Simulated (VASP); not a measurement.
**LaSi3Ru with r2SCAN: from relaxation to properties**

Aim: relax LaSi3Ru with r2SCAN, compute its properties on that cell and hold them against experiment. The steps: full relaxation (r2SCAN), density, ELF and potential (r2SCAN), band structure (r2SCAN), density of states (r2SCAN), zone-centre phonons (r2SCAN), field gradients at the nuclei (r2SCAN), volume scan with r2SCAN and fit for r2SCAN. The start is a computed cell from the Materials Project.

Program: VASP 6.6.1. Level of theory: r2SCAN; plane waves and PAW (La, Si, Ru_pv). Results are calculated unless marked as measured.

**What experiment says.**

For LaRuSi3, BaNiSn3-type tetragonal (arc melted, annealed at 900 C), “Signatures of spin-glass behavior in the induced magnetic moment system PrRuSi3” (2014, arxiv:1407.5209) gives, by powder X-ray diffraction, Rietveld: lattice constant a 4.263 ± 0.001 Å; lattice constant c 9.944 ± 0.001 Å.

### Step 1. The structure

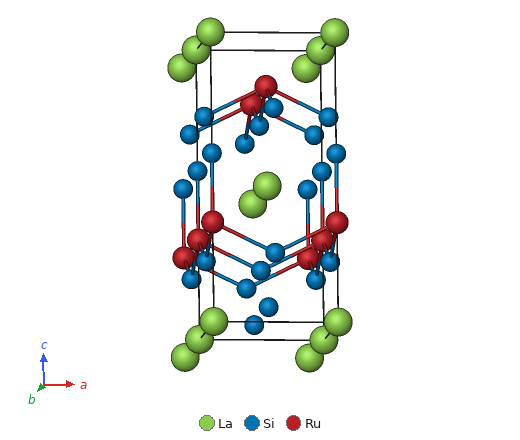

The starting structure, seen slightly off an axis (lanthanum green, silicon blue, ruthenium red). 1×2×1 cells are drawn. This picture shows the conventional cell, with its axes. Some periodic images of atoms are drawn too.

As a file:

```xyz
5
Lattice="0.0000 -4.2655 0.0000 -4.2655 0.0000 0.0000 2.1327 -2.1327 -4.9822" Properties=species:S:1:pos:R:3 pbc="T T T"
La    0.0000   -4.2655   -0.0070
Si   -2.1327   -2.1327   -0.8198
Si    0.0000   -2.1327   -2.3848
Si   -2.1327   -4.2655   -2.3848
Ru    0.0000   -4.2655   -3.4313
```

### Step 2. Full relaxation (r2SCAN)

The start need not lie at this functional's minimum. ISIF = 3 frees volume, shape and positions, and EDIFFG sets the threshold on forces and stress at which the search stops. r2SCAN adds the kinetic-energy density, costs more than a GGA and is run with LASPH.

INCAR

```
SYSTEM = LaSi3Ru
PREC = Accurate
ENCUT = 400
EDIFF = 1E-06
NELM = 100
ISMEAR = 0
SIGMA = 0.05
LREAL = .FALSE.
ALGO = Normal
METAGGA = R2SCAN
LASPH = .TRUE.
NBANDS = 24
LORBIT = 11
LWAVE = .FALSE.
LCHARG = .FALSE.
KPAR = 4
IBRION = 2
NSW = 60
ISIF = 3
EDIFFG = -0.01
```

POSCAR

```
LaSi3Ru
1.0
    0.0000000000     -4.2654573200      0.0000000000
   -4.2654573200      0.0000000000      0.0000000000
    2.1327286600     -2.1327286600     -4.9822326100
La Si Ru
1 3 1
Direct
    0.9992937100      0.0007062900      0.0014125800
    0.4177275300      0.5822724700      0.1645449400
    0.2606647200      0.2393352800      0.4786705600
    0.7606647200      0.7393352800      0.4786705600
    0.6556503100      0.3443496900      0.6886993800
```

KPOINTS

```
Automatic mesh
0
Gamma
6 6 6
0 0 0
```

The projector-augmented-wave data sets are La, Si and Ru_pv (PBE family, release 64).

On the command line:

```console
$ mpirun -np 4 vasp_std
```

The log of the run:

```text
[banner, memory and clock lines left out]
running    4 mpi-ranks, on    1 nodes
 distrk:  each k-point on    1 cores,    4 groups
 distr:  one band on    1 cores,    1 groups

 POSCAR found type information on POSCAR LaSiRu
 POSCAR found :  3 types and       5 ions
|                                                                             |
|               ----> ADVICE to this user running VASP <----                  |
|                                                                             |
|     You enforced a specific xc type in the INCAR file but a different       |
|     [... a line on the potential file left out ...]
|     I HOPE YOU KNOW WHAT YOU ARE DOING!                                     |
|                                                                             |

 LDA part: xc-table for (None), standard interpolation
 POSCAR, INCAR and KPOINTS ok, starting setup
 FFT: planning ... GRIDC
 FFT: planning ... GRID_SOFT
 FFT: planning ... GRID
 WAVECAR not read
 entering main loop
       N       E                     dE             d eps       ncg     rms          rms(c)
DAV:   1     0.207513447198E+03    0.20751E+03   -0.14702E+04  1768   0.162E+03
DAV:   2    -0.554178181296E+02   -0.26293E+03   -0.25453E+03  1680   0.340E+02
DAV:   3    -0.927003775654E+02   -0.37283E+02   -0.36197E+02  2312   0.123E+02
DAV:   4    -0.950623945151E+02   -0.23620E+01   -0.23440E+01  2400   0.338E+01
DAV:   5    -0.951843306625E+02   -0.12194E+00   -0.12182E+00  2112   0.620E+00    0.180E+01
DAV:   6    -0.855752826047E+02    0.96090E+01   -0.13258E+01  2032   0.269E+01    0.604E+00
DAV:   7    -0.851524773718E+02    0.42281E+00   -0.46316E+00  2432   0.169E+01    0.505E+00
DAV:   8    -0.851470033981E+02    0.54740E-02   -0.41799E-01  2288   0.495E+00    0.200E+00
DAV:   9    -0.851514072473E+02   -0.44038E-02   -0.17151E-01  2248   0.294E+00    0.830E-01
DAV:  10    -0.851507097432E+02    0.69750E-03   -0.35690E-02  2408   0.160E+00    0.158E-01
DAV:  11    -0.851511165428E+02   -0.40680E-03   -0.19557E-03  2376   0.275E-01    0.823E-02
DAV:  12    -0.851512690701E+02   -0.15253E-03   -0.57391E-04  2488   0.148E-01    0.518E-02
DAV:  13    -0.851512885800E+02   -0.19510E-04   -0.19495E-04  2304   0.977E-02    0.996E-03
DAV:  14    -0.851513350060E+02   -0.46426E-04   -0.12151E-04  2424   0.725E-02    0.993E-03
DAV:  15    -0.851513297136E+02    0.52924E-05   -0.37018E-05  2024   0.490E-02    0.576E-03
DAV:  16    -0.851513296998E+02    0.13753E-07   -0.36946E-06  1968   0.180E-02
   1 F= -.85151330E+02 E0= -.85150068E+02  d E =-.851513E+02
 curvature:   0.00 expect dE= 0.000E+00 dE for cont linesearch  0.000E+00
 trial: gam= 0.00000 g(F)=  0.443E-03 g(S)=  0.109E-02 ort = 0.000E+00 (trialstep = 0.100E+01)
 search vector abs. value=  0.153E-02
 bond charge predicted
       N       E                     dE             d eps       ncg     rms          rms(c)
DAV:   1    -0.851561605933E+02   -0.48309E-02   -0.17758E-01  2272   0.498E+00    0.505E-01
DAV:   2    -0.851542237726E+02    0.19368E-02   -0.48431E-02  2064   0.167E+00    0.349E-01
DAV:   3    -0.851525254716E+02    0.16983E-02   -0.11222E-02  2360   0.893E-01    0.102E-01
DAV:   4    -0.851524257615E+02    0.99710E-04   -0.10784E-03  2448   0.251E-01    0.349E-02
DAV:   5    -0.851524297971E+02   -0.40356E-05   -0.24966E-04  2280   0.129E-01    0.254E-02
DAV:   6    -0.851524345275E+02   -0.47305E-05   -0.40699E-05  2488   0.509E-02    0.118E-02
DAV:   7    -0.851524392226E+02   -0.46951E-05   -0.30261E-05  2224   0.403E-02    0.507E-03
DAV:   8    -0.851524395283E+02   -0.30569E-06   -0.87252E-05  1968   0.715E-02    0.407E-03
DAV:   9    -0.851524386465E+02    0.88182E-06   -0.55780E-05  1992   0.614E-02    0.206E-03
DAV:  10    -0.851524375498E+02    0.10967E-05   -0.12596E-05  2072   0.311E-02    0.916E-04
DAV:  11    -0.851524377153E+02   -0.16551E-06   -0.64195E-07  1696   0.696E-03
   2 F= -.85152438E+02 E0= -.85151298E+02  d E =-.110802E-02
[... from here on, the cycles between the ionic steps are left out ...]
   3 F= -.85152660E+02 E0= -.85151567E+02  d E =-.133062E-02
   4 F= -.85153112E+02 E0= -.85152079E+02  d E =-.451486E-03
   5 F= -.85153114E+02 E0= -.85152077E+02  d E =-.453892E-03
   6 F= -.85153236E+02 E0= -.85152200E+02  d E =-.121840E-03
   7 F= -.85153270E+02 E0= -.85152235E+02  d E =-.156185E-03
   8 F= -.85153278E+02 E0= -.85152242E+02  d E =-.163424E-03
   9 F= -.85153280E+02 E0= -.85152244E+02  d E =-.165589E-03
  10 F= -.85153280E+02 E0= -.85152244E+02  d E =-.165653E-03
  11 F= -.85153280E+02 E0= -.85152244E+02  d E =-.165979E-03
 curvature:  -0.10 expect dE=-0.420E-05 dE for cont linesearch -0.178E-07
 trial: gam= 0.30628 g(F)=  0.119E-04 g(S)=  0.289E-04 ort =-0.738E-05 (trialstep = 0.979E+00)
 search vector abs. value=  0.658E-04
 bond charge predicted
       N       E                     dE             d eps       ncg     rms          rms(c)
DAV:   1    -0.851534524284E+02   -0.17278E-03   -0.11150E-02  1872   0.112E+00    0.138E-01
DAV:   2    -0.851534590453E+02   -0.66168E-05   -0.48067E-03  2232   0.548E-01    0.100E-01
DAV:   3    -0.851532923495E+02    0.16670E-03   -0.10338E-03  2144   0.234E-01    0.207E-02
DAV:   4    -0.851532949308E+02   -0.25813E-05   -0.70804E-05  2416   0.582E-02    0.903E-03
DAV:   5    -0.851532939583E+02    0.97249E-06   -0.12892E-05  2304   0.240E-02    0.733E-03
DAV:   6    -0.851532929490E+02    0.10093E-05   -0.27755E-06  1336   0.120E-02    0.130E-03
DAV:   7    -0.851532927218E+02    0.22714E-06   -0.29313E-07   968   0.802E-03
  12 F= -.85153293E+02 E0= -.85152253E+02  d E =-.125339E-04
 trial-energy change:   -0.000013  1 .order   -0.000014   -0.000038    0.000010
 step:   0.7791(harm=  0.7791)  dis= 0.00061  next Energy=   -85.153295 (dE=-0.150E-04)
 reached required accuracy - stopping structural energy minimisation
```

Run time: 4.5 min. Hardware: 4 MPI ranks of Intel Xeon Platinum 8488C (Sapphire Rapids), shared host; peak memory 0.94 GiB.

Lines that name or quote the potential files are left out of all logs, and their timing lines are given in words.

Parts of OUTCAR (step 2):

```text
ion  position               nearest neighbor table
   1  0.999  0.001  0.001-   2 3.12   2 3.12   2 3.12   2 3.12   3 3.19   4 3.19   4 3.19   3 3.19
                             3 3.37   4 3.37   3 3.37   4 3.37   5 3.39   5 3.39   5 3.39   5 3.39
   2  0.418  0.582  0.165-   5 2.37   3 2.65   4 2.65   3 2.65   4 2.65   1 3.12   1 3.12   1 3.12
                             1 3.12
   3  0.261  0.239  0.479-   5 2.38   5 2.38   2 2.65   2 2.65   4 3.02   4 3.02   4 3.02   4 3.02
                             1 3.19   1 3.19   1 3.37   1 3.37
   4  0.761  0.739  0.479-   5 2.38   5 2.38   2 2.65   2 2.65   3 3.02   3 3.02   3 3.02   3 3.02
                             1 3.19   1 3.19   1 3.37   1 3.37
   5  0.656  0.344  0.689-   2 2.37   3 2.38   3 2.38   4 2.38   4 2.38   1 3.39   1 3.39   1 3.39
                             1 3.39   1 3.42

  LATTYP: Found a body centered tetragonal cell.
 ALAT       =     4.2654573200
 C/A-ratio  =     2.3360836770

 Subroutine GETGRP returns: Found  8 space group operations
 (whereof  8 operations were pure point group operations)

The static configuration has the point symmetry C_4v.

 Found     30 irreducible k-points:

   k-points           NKPTS =     30   k-points in BZ     NKDIM =     30   number of bands    NBANDS=     24

   dimension x,y,z NGX =    28 NGY =   28 NGZ =   40
   dimension x,y,z NGXF=    56 NGYF=   56 NGZF=   80

   ENCUT  =  400.0 eV  29.40 Ry    5.42 a.u.   6.96  6.96  9.50*2*pi/ulx,y,z

   NELECT =      37.0000    total number of electrons

 k-points in reciprocal lattice and weights: Automatic mesh
   0.00000000  0.00000000  0.00000000       0.005
   0.16666667  0.00000000  0.00000000       0.037
   0.33333333  0.00000000  0.00000000       0.037
   0.50000000  0.00000000  0.00000000       0.019
   0.16666667  0.16666667  0.00000000       0.019
   0.33333333  0.16666667  0.00000000       0.074
   0.50000000  0.16666667 -0.00000000       0.074
  -0.33333333  0.16666667 -0.00000000       0.074
  -0.16666667  0.16666667  0.00000000       0.037
[...]
-0.16666667  0.16666667  0.33333333       0.019
   0.00000000  0.00000000  0.50000000       0.005

 average (electrostatic) potential at core
       1 -99.7231       2 -82.5679       3 -82.7759       4 -82.7759       5 -74.5906

 E-fermi :   9.4597

 k-point     1 :       0.0000    0.0000    0.0000
  band No.  band energies     occupation
    ...
     14       6.6028      2.00000
     15       7.4403      2.00000
     16       7.6845      2.00000
     17       8.6930      2.00000
     18       8.6930      2.00000
     19      10.0753      0.00000
     20      10.0753      0.00000
     21      11.4432      0.00000
     22      12.1504      0.00000
     23      12.3023      0.00000
    ...

 k-point     2 :       0.1667    0.0000    0.0000
  band No.  band energies     occupation
    ...
     15       7.2457      2.00000
     16       7.6081      2.00000
     17       8.6795      2.00000
     18       8.7203      2.00000
     19       9.4750      0.66438
     20       9.6464      0.00000
     21      11.4995      0.00000
     22      12.2185      0.00000
     23      12.4031      0.00000
     24      12.4908      0.00000

 k-point     3 :       0.3333    0.0000    0.0000
  band No.  band energies     occupation
    ...
     15       7.4462      2.00000
     16       7.7147      2.00000
     17       8.1579      2.00000
     18       8.5153      2.00000
     19       9.2889      2.00000
     20       9.9295      0.00000
     21      11.5823      0.00000
     22      12.2943      0.00000
     23      12.5042      0.00000
     24      12.5698      0.00000

  Total       -0.0146182     -0.0146182     -0.0325387      0.0000000      0.0000000      0.0000000
  in kB       -0.2585547     -0.2585547     -0.5755195      0.0000000      0.0000000      0.0000000
  external PRESSURE =      -0.3642096 kB  Pullay stress =       0.0000000 kB

  energy-cutoff  :      400.00
  volume of cell :       90.58
      direct lattice vectors                 reciprocal lattice vectors
     0.000000000 -4.252574040  0.000000000     0.000000000 -0.235151696  0.099821278
    -4.252574040  0.000000000  0.000000000    -0.235151696  0.000000000 -0.099821278
     2.126287020 -2.126287020 -5.008952090    -0.000000000  0.000000000 -0.199642556

 POSITION                                       TOTAL-FORCE (eV/Angst)
 -----------------------------------------------------------------------------------
      0.00000     -4.25257     -0.02184        -0.000000      0.000000      0.004578
     -2.12629     -2.12629     -0.81380         0.000000     -0.000000      0.004987
      0.00000     -2.12629     -2.39519         0.000000     -0.000000     -0.006612
     -2.12629     -4.25257     -2.39519         0.000000     -0.000000     -0.006612
      0.00000     -4.25257     -3.45019         0.000000     -0.000000      0.003658
 -----------------------------------------------------------------------------------
    total drift:                               -0.000538      0.000537      0.006221

  FREE ENERGIE OF THE ION-ELECTRON SYSTEM (eV)
  ---------------------------------------------------
  free  energy   TOTEN  =       -85.1532927218 eV

  energy  without entropy=      -85.1512142669  energy(sigma->0) =      -85.15225349

 reached required accuracy - stopping structural energy minimisation

 total charge
# of ion       s       p       d       f       tot
--------------------------------------------------
    1        1.989   5.681   0.749   0.144   8.563
    2        0.785   0.876   0.000   0.000   1.660
    3        0.773   0.843   0.000   0.000   1.616
    4        0.773   0.843   0.000   0.000   1.616
    5        0.385   6.309   6.244   0.000  12.939
--------------------------------------------------
tot          4.705  14.551   6.993   0.144  26.393

[... 3 further parts left out ...]
```

CONTCAR:

```
LaSi3Ru
   1.00000000000000
     0.0000000000000000   -4.2525740404273993    0.0000000000000000
    -4.2525740404273993    0.0000000000000000    0.0000000000000000
     2.1262870202136996   -2.1262870202136996   -5.0089520901234934
  La              Si              Ru
     1     3     1
Direct
     0.9978202898434243    0.0021797101565758    0.0043594203131587
     0.4187652920746692    0.5812347079253307    0.1624694158506615
     0.2609087486220835    0.2390912513779165    0.4781825027558331
     0.7609087486220835    0.7390912513779165    0.4781825027558331
     0.6555979108377445    0.3444020891622555    0.6888041783245109
```

This run has no spin polarisation. Its electron count is odd, so without a moment it is a metal by construction. The k-mesh is coarse for a metal. The PAW data sets were made with PBE, which is usual practice but a small mismatch for other functionals. The run keeps the 8 symmetry operations of its start, so it cannot find a distortion of lower symmetry.

Step by step:

```csv
step,energy less that of the first step (eV),largest force (eV/Å),pressure (GPa),volume (Å³)
1,0.0000,0.0673,-0.14,90.65
2,-0.0011,0.0567,0.15,90.44
3,-0.0013,0.0622,0.30,90.34
4,-0.0018,0.0381,-0.12,90.60
5,-0.0018,0.0424,-0.07,90.57
6,-0.0019,0.0197,-0.02,90.54
7,-0.0019,0.0122,-0.01,90.53
8,-0.0019,0.0116,0.02,90.52
9,-0.0019,0.0105,0.04,90.51
10,-0.0019,0.0128,0.04,90.52
11,-0.0019,0.0101,0.05,90.52
12,-0.0020,0.0066,-0.04,90.58
```

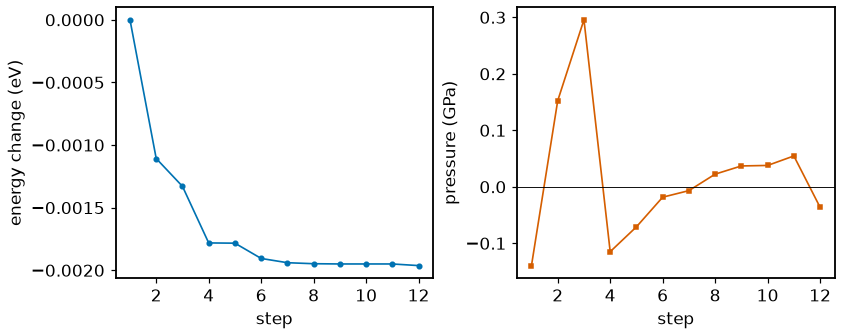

Energy and pressure along the relaxation.

```csv
"conventional cell, symmetrised",before,after,change
a (Å),4.265,4.253,-0.3 %
b (Å),4.265,4.253,-0.3 %
c (Å),9.964,10.018,+0.5 %
volume (Å³/atom),18.13,18.12,-0.1 %
```

The atoms that moved most (Å, as changes of fractional coordinates times the final cell):

```csv
atom,dx,dy,dz,length
La1,0.000,0.000,-0.015,0.015
Si2,0.000,0.000,0.010,0.010
```

The relaxed structure:

```
La Si Ru
1.0
     0.00000   -4.25257    0.00000
    -4.25257    0.00000    0.00000
     2.12629   -2.12629   -5.00895
La Si Ru
1 3 1
Cartesian
  0.0000 -4.2526 -0.0218
  -2.1263 -2.1263 -0.8138
  0.0000 -2.1263 -2.3952
  -2.1263 -4.2526 -2.3952
  0.0000 -4.2526 -3.4502
```

Numbers from this step:

```yaml
electrons: 37
bands: 24
irreducible_k_points: 30
symmetry_operations: 8
free_energy_toten: -85.1533 eV
energy_at_zero_smearing: -85.1523 eV
fermi_energy: 9.460 eV
pressure: -0.03642 GPa
metallic: yes
scf_cycles_over_all_ionic_steps: 82
```

It ends with a largest force of 0.007 eV/Å and a pressure of -0.04 GPa.

(Part 1 of 6 ends here.)

[Lines on the potential files, build, host, timing and source positions are cut from VASP's logs without a mark.]

[Logs are printed without paths, hosts, clocks, repeated set-up lines and the standing remarks that a program may print on its own settings, such as how far it seeks lower states.]

[Hosts, paths, dates, database ids (printed as entryN), source tags and the programs' standing remarks are cut or masked in the printed files.]

[A measured line is paired with the nearest computed mode of its activity, which favours agreement.]

[In band tables of VASP the shares of atoms and orbitals are scaled to a sum of 1 inside the atoms' spheres.]
